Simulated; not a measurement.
# Magnetic order in a calculation of CoPd₃

CoPd₃ (space group P6₃/mmc, No. 194). Collinear spins, PBEsol. Arrows show the moments; their direction in space is only a way to draw them. Other atoms are drawn small. Thin lines mark a cell that repeats in the calculation.

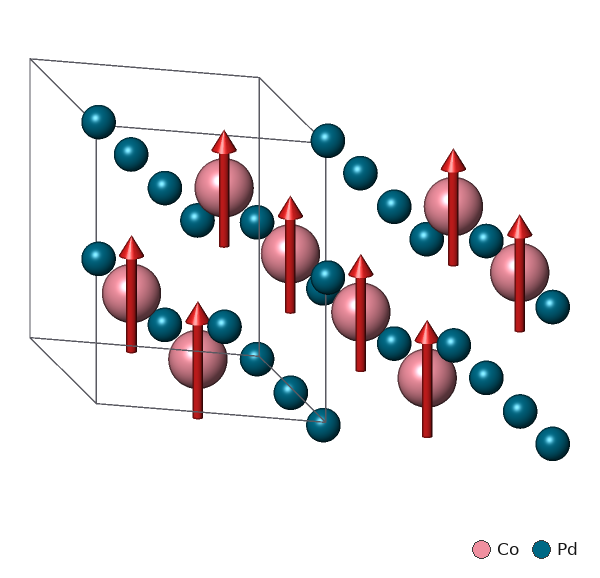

The Co atoms carry 2.18 μB each, as the program attributes them to the atoms. Weaker moments, up to 0.37 μB on Pd, have no arrow. All Co moments point the same way: the order is ferromagnetic. Whether this order is the lowest in energy takes runs of other orders to tell.

Cost of the run (SCF, PBEsol, spin-polarised, CoPd3, 8 atoms, k-mesh 10×10×10, cutoff 420 eV): 44 s of wall time on 4 threads of Arm Neoverse V1, shared host.
